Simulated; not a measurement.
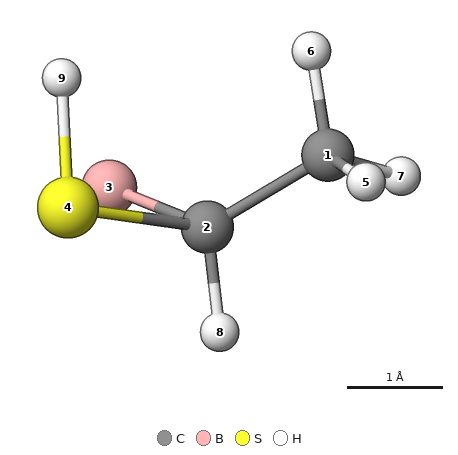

**Figure 1.** The starting structure (ball-and-stick view, seen at a tilt; atoms are numbered from 1 in the order of the input).

# Run report: C$_{2}$H$_{5}$BS, geometry relaxation

System: C$_{2}$H$_{5}$BS.
Method: RKS PBE0-D4/def2-TZVP.

Figures and captions count atoms from 1; the log counts them from 0 in places.

**The input**
```yaml
crystal:
  periodic: [false, false, false]
  atoms:
    - {symbol: C, position_ang: [0.082228, 1.042598, 0.020842]}
    - {symbol: C, position_ang: [-0.027125, -0.369886, -0.519987]}
    - {symbol: B, position_ang: [-1.329212, -1.242189, -0.505203]}
    - {symbol: S, position_ang: [0.651171, -1.759139, 0.527511]}
    - {symbol: H, position_ang: [1.134828, 1.341199, 0.197930]}
    - {symbol: H, position_ang: [-0.475546, 1.149900, 0.973233]}
    - {symbol: H, position_ang: [-0.365801, 1.748846, -0.708296]}
    - {symbol: H, position_ang: [0.487373, -0.521530, -1.496803]}
    - {symbol: H, position_ang: [-0.086194, -1.479465, 1.645523]}
basis:
  gaussian: {orbitals: def2-TZVP}
hamiltonian: {xc: pbe0, dispersion: d4}
relax: {f_tol: 0.005, max_steps: 200}
```

Machine: 2 threads of AMD EPYC, 23 GiB of memory available, shared host.

Run as:
```bash
dft run in.yaml --threads 2 --pin off --events-out ev --progress --plain --max-ram 4352MiB
```

**Log**
```
Functional definition: PBE0
  name "PBE0"
  cite "Adamo & Barone, J. Chem. Phys. 110, 6158 (1999) doi:10.1063/1.478522"
  cite "Perdew, Burke & Ernzerhof, Phys. Rev. Lett. 77, 3865 (1996) doi:10.1103/PhysRevLett.77.3865"
  parent pbe
  parameter a = 0.25
  parameter kappa = 0.804
  parameter beta = 0.06672455060314922
  exchange = (1 - a)*pbe_x(kappa = kappa, mu = beta*pi^2/3) + a*exact_x
  correlation = pbe_c(beta = beta)
1020 factors; their error is unknown
mean field evaluation 1: about -13650.6224 eV, gradient 5.4e1 eV
mean field evaluation 2: about -13642.9466 eV, gradient 7.4e1 eV
mean field evaluation 4: about -13657.6822 eV, gradient 4.2e0 eV
mean field evaluation 8: about -13657.7254 eV, gradient 4.2e-2 eV
mean field evaluation 16: about -13657.7359 eV, gradient 9.0e-5 eV
mean field -13657.73588141 eV, -501.9125360959 hartree, gradient 2.5e-5 eV, S^2 0.000000; 0 other end points of the search recorded, 0 dependent functions left out
the calculation of the forces begins
reference -13657.73591082 eV, -501.9125371768 hartree; 19, 19 occupied and 141, 141 virtual orbitals, 1020 factors
relax step   1: F+E_penalty+E_count = -13657.89515227 eV  Δ(F+E_penalty+E_count) = +0.000e0 eV  max|allowed force component| = 5.186e-1 eV/Å  Δτ_max = 0.0000 Å  (29 SCF iters, accepted)
these checks for a lower state are left out or cut short: starts, cluster_reference, orbital_swaps, neighbouring_geometries, increment
1020 factors; their error is unknown
mean field -13657.76721121 eV, -501.9136874449 hartree, gradient 1.1e-5 eV, S^2 0.000000; 0 other end points of the search recorded, 0 dependent functions left out
the calculation of the forces begins
reference -13657.76724046 eV, -501.9136885199 hartree; 19, 19 occupied and 141, 141 virtual orbitals, 1020 factors
relax step   2: F+E_penalty+E_count = -13657.92681967 eV  Δ(F+E_penalty+E_count) = -3.167e-2 eV  max|allowed force component| = 2.451e-1 eV/Å  Δτ_max = 0.0203 Å  (34 SCF iters, accepted)
these checks for a lower state are left out or cut short: starts, cluster_reference, orbital_swaps, neighbouring_geometries, increment
1020 factors; their error is unknown
mean field evaluation 32: about -13657.7725 eV, gradient 1.0e-5 eV
mean field -13657.77248756 eV, -501.9138813470 hartree, gradient 1.0e-5 eV, S^2 0.000000; 0 other end points of the search recorded, 0 dependent functions left out
the calculation of the forces begins
reference -13657.77251673 eV, -501.9138824191 hartree; 19, 19 occupied and 141, 141 virtual orbitals, 1020 factors
relax step   3: F+E_penalty+E_count = -13657.93212991 eV  Δ(F+E_penalty+E_count) = -5.310e-3 eV  max|allowed force component| = 8.312e-2 eV/Å  Δτ_max = 0.0127 Å  (33 SCF iters, accepted)
these checks for a lower state are left out or cut short: starts, cluster_reference, orbital_swaps, neighbouring_geometries, increment
1020 factors; their error is unknown
mean field -13657.77279880 eV, -501.9138927850 hartree, gradient 1.1e-5 eV, S^2 0.000000; 0 other end points of the search recorded, 0 dependent functions left out
the calculation of the forces begins
reference -13657.77282797 eV, -501.9138938570 hartree; 19, 19 occupied and 141, 141 virtual orbitals, 1020 factors
relax step   4: F+E_penalty+E_count = -13657.93241611 eV  Δ(F+E_penalty+E_count) = -2.862e-4 eV  max|allowed force component| = 1.908e-2 eV/Å  Δτ_max = 0.0034 Å  (35 SCF iters, accepted)
these checks for a lower state are left out or cut short: starts, cluster_reference, orbital_swaps, neighbouring_geometries, increment
1020 factors; their error is unknown
mean field -13657.77270433 eV, -501.9138893133 hartree, gradient 1.1e-5 eV, S^2 0.000000; 0 other end points of the search recorded, 0 dependent functions left out
the calculation of the forces begins
reference -13657.77273352 eV, -501.9138903858 hartree; 19, 19 occupied and 141, 141 virtual orbitals, 1020 factors
relax step   5: F+E_penalty+E_count = -13657.93224449 eV  Δ(F+E_penalty+E_count) = +1.716e-4 eV  max|allowed force component| = 5.487e-2 eV/Å  Δτ_max = 0.0097 Å  (33 SCF iters, rejected (line search))
these checks for a lower state are left out or cut short: starts, cluster_reference, orbital_swaps, neighbouring_geometries, increment
1020 factors; their error is unknown
mean field -13657.77293990 eV, -501.9138979705 hartree, gradient 1.1e-5 eV, S^2 0.000000; 0 other end points of the search recorded, 0 dependent functions left out
the calculation of the forces begins
reference -13657.77296908 eV, -501.9138990427 hartree; 19, 19 occupied and 141, 141 virtual orbitals, 1020 factors
relax step   6: F+E_penalty+E_count = -13657.93251431 eV  Δ(F+E_penalty+E_count) = -9.819e-5 eV  max|allowed force component| = 1.744e-2 eV/Å  Δτ_max = 0.0047 Å  (33 SCF iters, accepted)
these checks for a lower state are left out or cut short: starts, cluster_reference, orbital_swaps, neighbouring_geometries, increment
1020 factors; their error is unknown
mean field -13657.77299372 eV, -501.9138999483 hartree, gradient 1.1e-5 eV, S^2 0.000000; 0 other end points of the search recorded, 0 dependent functions left out
the calculation of the forces begins
reference -13657.77302290 eV, -501.9139010206 hartree; 19, 19 occupied and 141, 141 virtual orbitals, 1020 factors
relax step   7: F+E_penalty+E_count = -13657.93254813 eV  Δ(F+E_penalty+E_count) = -3.382e-5 eV  max|allowed force component| = 3.305e-3 eV/Å  Δτ_max = 0.0035 Å  (33 SCF iters, accepted)
1020 factors; their error is unknown
mean field evaluation 64: about -13657.7730 eV, gradient 1.7e-4 eV
```

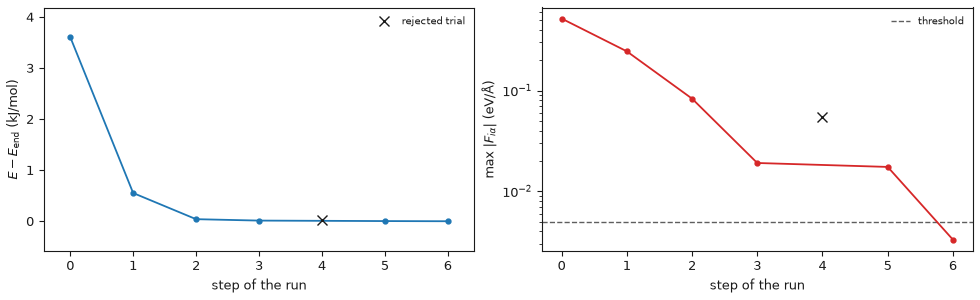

**Figure 2.** Progress of the relaxation, step by step (the first geometry is step 0 here and step 1 in the log).

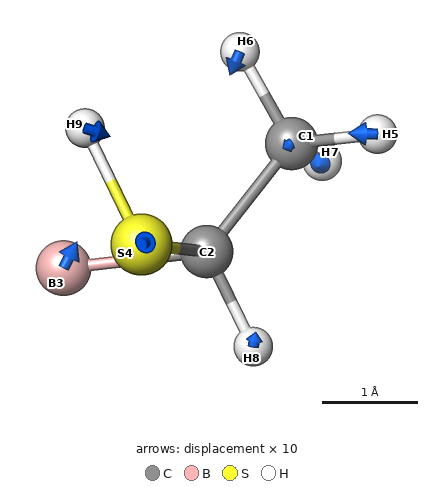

**Figure 3.** The starting structure with the displacements as blue arrows, magnified 10 times (ball-and-stick view, seen at a tilt). The two geometries are laid on each other by the best rigid fit. Over 6 geometry steps the energy falls by 3.61 kJ/mol. The largest force component goes from 0.52 to 0.0033 eV/Å. The line search rejected the trial step at point 4 (counted from 0) and went back. The largest moves after the best rigid fit, 0.032 Å, are those of B3 and H5. Largest moves by element: H 0.032 Å, B 0.032 Å, S 0.028 Å, C 0.012 Å. Distances before and after: C2–S4 1.867 → 1.839 Å, S4–H9 1.368 → 1.346 Å, C2–H8 1.114 → 1.096 Å, C1–H5 1.108 → 1.091 Å. (Atoms are counted from 1 in the order of the input.)

```
mean field -13657.77299372 eV, -501.9138999483 hartree, gradient 1.0e-5 eV, S^2 0.000000; 1 other end points of the search recorded, 0 dependent functions left out
the calculation of the forces begins
reference -13657.77302290 eV, -501.9139010206 hartree; 19, 19 occupied and 141, 141 virtual orbitals, 1020 factors
Total energy: -13657.93257730 eV, -501.9197645367 hartree
Atom 0 at     0.078648     1.031276     0.020097 Å, force    -0.003305    -0.001350     0.000874 eV/Å
Atom 1 at    -0.023114    -0.371909    -0.522930 Å, force    -0.000905     0.000205    -0.001436 eV/Å
Atom 2 at    -1.322991    -1.219340    -0.483707 Å, force     0.000753     0.001690     0.000765 eV/Å
Atom 3 at     0.640219    -1.735282     0.517672 Å, force     0.001145     0.000186     0.000036 eV/Å
Atom 4 at     1.114887     1.318140     0.207940 Å, force     0.001114    -0.001444     0.000253 eV/Å
Atom 5 at    -0.480356     1.131536     0.952913 Å, force     0.000032     0.000241    -0.000173 eV/Å
Atom 6 at    -0.352269     1.729690    -0.701658 Å, force     0.000428     0.000029    -0.000174 eV/Å
Atom 7 at     0.488765    -0.513552    -1.482138 Å, force     0.000888     0.000049    -0.000915 eV/Å
Atom 8 at    -0.072068    -1.460225     1.626560 Å, force    -0.000150     0.000394     0.000770 eV/Å
Dipole moment:     0.544220     0.450394     0.125373 e Å
```

**Trajectory as extended XYZ (Å, eV, eV/Å), 7 frames, from step=1 to step=7**
```
9
Properties=species:S:1:pos:R:3:forces:R:3 step=1 energy=-13657.89515
C     0.0822    1.0426    0.0208   -0.0025   0.2395   0.1191
C    -0.0271   -0.3699   -0.5200    0.1131  -0.3100  -0.1885
B    -1.3292   -1.2422   -0.5052    0.3166   0.2058   0.0484
S     0.6512   -1.7591    0.5275   -0.4870   0.4925   0.1888
H     1.1348    1.3412    0.1979   -0.5186  -0.1715  -0.0902
H    -0.4755    1.1499    0.9732    0.2792  -0.0699  -0.4626
H    -0.3658    1.7488   -0.7083    0.2167  -0.3516   0.3347
H     0.4874   -0.5215   -1.4968   -0.2115   0.0928   0.4811
H    -0.0862   -1.4795    1.6455    0.2941  -0.1275  -0.4308
9
Properties=species:S:1:pos:R:3:forces:R:3 step=2 energy=-13657.92682
C     0.0806    1.0358    0.0207   -0.0351   0.0988   0.0169
C    -0.0295   -0.3676   -0.5222    0.0879  -0.2451   0.0028
B    -1.3262   -1.2313   -0.5011    0.1439   0.0917   0.0341
S     0.6489   -1.7390    0.5267   -0.2337   0.2159   0.0263
H     1.1227    1.3257    0.1972   -0.1440  -0.0542  -0.0258
H    -0.4709    1.1385    0.9630    0.0785  -0.0186  -0.1339
H    -0.3599    1.7362   -0.7006    0.0626  -0.0895   0.1031
H     0.4880   -0.5171   -1.4840   -0.0733   0.0443   0.1464
H    -0.0820   -1.4709    1.6352    0.1133  -0.0433  -0.1700
9
Properties=species:S:1:pos:R:3:forces:R:3 step=3 energy=-13657.93213
C     0.0787    1.0330    0.0198   -0.0011   0.0119   0.0044
C    -0.0253   -0.3700   -0.5194    0.0212  -0.0831   0.0089
B    -1.3218   -1.2223   -0.4934    0.0099   0.0024   0.0171
S     0.6450   -1.7334    0.5235   -0.0335   0.0458  -0.0483
H     1.1160    1.3196    0.1979    0.0199   0.0098   0.0076
H    -0.4715    1.1344    0.9568   -0.0125   0.0026   0.0177
H    -0.3576    1.7309   -0.6988   -0.0065   0.0031  -0.0110
H     0.4877   -0.5150   -1.4774    0.0084   0.0083  -0.0161
H    -0.0795   -1.4668    1.6257   -0.0059  -0.0009   0.0195
9
Properties=species:S:1:pos:R:3:forces:R:3 step=4 energy=-13657.93242
C     0.0790    1.0321    0.0202   -0.0034   0.0129  -0.0017
C    -0.0241   -0.3712   -0.5203    0.0138  -0.0191  -0.0047
B    -1.3218   -1.2213   -0.4912   -0.0045  -0.0028   0.0123
S     0.6428   -1.7321    0.5214   -0.0038  -0.0054  -0.0134
H     1.1162    1.3199    0.2006    0.0042   0.0007   0.0030
H    -0.4735    1.1332    0.9565   -0.0045  -0.0008   0.0041
H    -0.3568    1.7295   -0.6995   -0.0024   0.0042  -0.0036
H     0.4879   -0.5149   -1.4794    0.0050   0.0060  -0.0018
H    -0.0779   -1.4650    1.6265   -0.0045   0.0043   0.0056
9
Properties=species:S:1:pos:R:3:forces:R:3 step=5 energy=-13657.93224 accepted=F
C     0.0772    1.0325    0.0194    0.0446  -0.0229   0.0370
C    -0.0209   -0.3724   -0.5195   -0.0462  -0.0138  -0.0549
B    -1.3233   -1.2164   -0.4870    0.0074  -0.0032   0.0071
S     0.6393   -1.7400    0.5170   -0.0052   0.0364   0.0088
H     1.1136    1.3186    0.2071    0.0033   0.0152   0.0020
H    -0.4803    1.1334    0.9530   -0.0069   0.0022   0.0000
H    -0.3535    1.7306   -0.7025   -0.0034  -0.0122  -0.0075
H     0.4886   -0.5150   -1.4801    0.0060   0.0071   0.0035
H    -0.0691   -1.4610    1.6274    0.0003  -0.0087   0.0041
9
Properties=species:S:1:pos:R:3:forces:R:3 step=6 energy=-13657.93251
C     0.0788    1.0318    0.0201    0.0035  -0.0015   0.0051
C    -0.0229   -0.3720   -0.5212   -0.0036   0.0028  -0.0174
B    -1.3225   -1.2196   -0.4872   -0.0005  -0.0004   0.0060
S     0.6409   -1.7345    0.5188    0.0007  -0.0038   0.0056
H     1.1154    1.3194    0.2049   -0.0015  -0.0003   0.0000
H    -0.4774    1.1323    0.9546   -0.0012   0.0002  -0.0013
H    -0.3546    1.7294   -0.7009    0.0001  -0.0005  -0.0007
H     0.4884   -0.5145   -1.4809    0.0020   0.0038   0.0032
H    -0.0743   -1.4620    1.6266    0.0005  -0.0003  -0.0005
9
Properties=species:S:1:pos:R:3:forces:R:3 step=7 energy=-13657.93255
C     0.0786    1.0313    0.0201   -0.0033  -0.0014   0.0009
C    -0.0231   -0.3719   -0.5229   -0.0009   0.0002  -0.0014
B    -1.3230   -1.2193   -0.4837    0.0008   0.0017   0.0008
S     0.6402   -1.7353    0.5177    0.0011   0.0002   0.0000
H     1.1149    1.3181    0.2079    0.0011  -0.0014   0.0003
H    -0.4804    1.1315    0.9529    0.0000   0.0002  -0.0002
H    -0.3523    1.7297   -0.7017    0.0004   0.0000  -0.0002
H     0.4888   -0.5136   -1.4821    0.0009   0.0000  -0.0009
H    -0.0721   -1.4602    1.6266   -0.0001   0.0004   0.0008
```

**Results in brief**

- outcome: converged
- total energy: −13657.9326 eV
- mean-field energy: −13657.7730 eV
- dispersion energy: −0.1596 eV
- SCF solution under orbital rotations: stable
- largest force (length of the vector) at the end: 0.004 eV/Å
- dipole moment: 3.45 D
- wall time: 21 s (CPU time 39 s)
- peak memory: 0.35 GiB
